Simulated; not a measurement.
Two G0W0 runs on Te2Mo (layers cut from the bulk crystal).

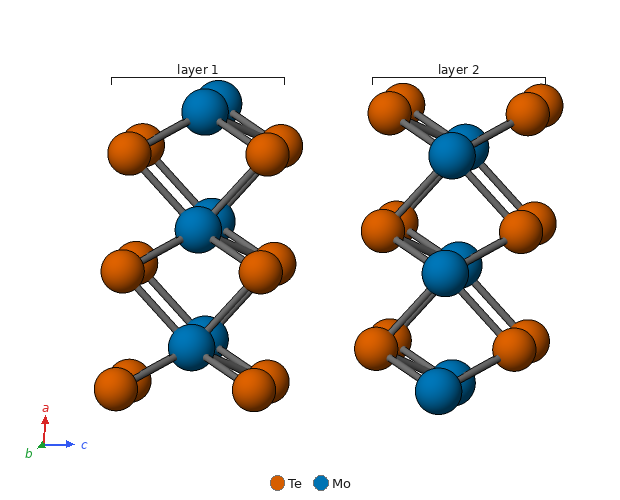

The structure (tellurium orange, molybdenum blue). 3×2×1 cells are drawn.

The cell holds 6 atoms: 4 Te and 2 Mo. Cell: a = 3.439 Å, b = 3.439 Å, c = 43.800 Å, α = 90.0°, β = 90.0°, γ = 120.0°. It derives from Te2Mo. Regions: layer 1, 3 atoms (2 Te and 1 Mo); layer 2, 3 atoms (2 Te and 1 Mo). Vacuum lies along c.

```xyz
6
Lattice="3.4390 0.0000 0.0000 -1.7195 2.9783 0.0000 0.0000 0.0000 43.8000" Properties=species:S:1:pos:R:3
Te    0.0000    1.9855   16.7498
Mo    1.7195    0.9928   18.5641
Te    0.0000    1.9855   20.3820
Te    1.7195    0.9928   23.4180
Mo    0.0000    1.9855   25.2359
Te    1.7195    0.9928   27.0502
```

The structure was relaxed with PBEsol-D3(BJ). The runs that relaxed it are not among those shown. Spin-orbit coupling is left out unless a run names it.

The first (start PBEsol, 6×6×1 mesh, 596 empty bands, screening to 70 eV, PAW set soft_1 files; 1 × NVIDIA H100 80GB HBM3 (shared by 6 runs) with 2 threads of AMD EPYC 7R13 (Zen 3), shared host) gave, on its mesh: starting gap 0.75 eV, G0W0 gap 1.10 eV, mean of 1 + 4πα/V (set by the cell height) 5.10, 47 s.

The second gave: starting gap 0.75 eV, G0W0 gap 1.03 eV, mean of 1 + 4πα/V (set by the cell height) 5.16, 21 s.

Q: What was changed in the input? Choose among start, files, mesh, bands and cutoff, frequency model or another key.

Changed: empty bands from 596 to 238 and screening cutoff (eV) from 70.0 to 38. The starting gap stayed, which rules out the functional and points to the GW step. Other changes could give like numbers; this is the one that was made.

Limits: not at the basis limit; coarse mesh for a sheet; no spin-orbit coupling.

[Paths, hosts, dates, memory and timing lines, banners, echoed tables and standing remarks are left out of the program output.]

[Logs are printed without paths, hosts, clocks, repeated set-up lines and the standing remarks that a program may print on its own settings, such as how far it seeks lower states.]

[Runs of the session that timed out or met a known fault of the program may be left out.]

[Cells called generated may have been cut or substituted from an entry of the Crystallography Open Database or the Materials Project.]

[Hosts, paths, dates, database ids (printed as entryN), source tags and the programs' standing remarks are cut or masked in the printed files.]
